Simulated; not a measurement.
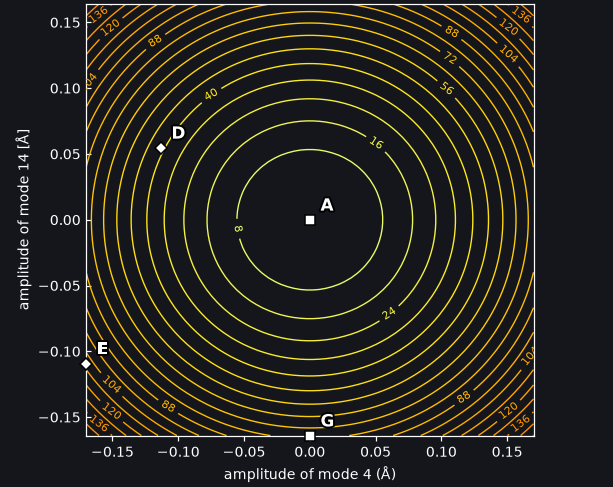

KMgH₃ (Pm-3m, No. 221; 5 atoms in the cell). The energy is mapped over two normal modes frozen in (zone-centre modes of the 5-atom cell of this scan). First axis: amplitude of mode 4 (181 cm⁻¹), largest displacement. Second axis: amplitude of mode 14 (1149 cm⁻¹), largest displacement. Nothing is relaxed (the cell and all other modes fixed). Grid: 7 × 7 points; 16 points were computed and 33 follow by symmetry. Points are written as (first, second). All energies are given in meV per cell relative to the lowest grid point. Theory: DFT PBE, scalar-relativistic, plane waves, PAW. Settings: cutoff 520 eV, k-mesh 8×8×8, gaussian smearing 0.05 eV, no spin polarisation.

The picture shows contour lines labelled in meV, lettered points. Between grid points the surface is interpolated.

What kind of point is each of A, D: minimum, saddle, maximum or slope?

Answer. A: minimum; D: on a slope. (In these two coordinates alone; a stationary point may lie a little off the grid point.)

Rank the lettered points by energy, lowest first.

Answer. A (0 meV), D (42 meV), G (78 meV), E (109 meV).

The run behind this (5 atoms in its input) took 7.3 min (wall time) on one thread of Arm Neoverse N1. The command was `dft run input.yaml --threads 1 --pin off --max-ram 2048MiB --backend cpu --events-out ev --progress --plain --runs-dir out`. The host was shared, and the program was a development build.
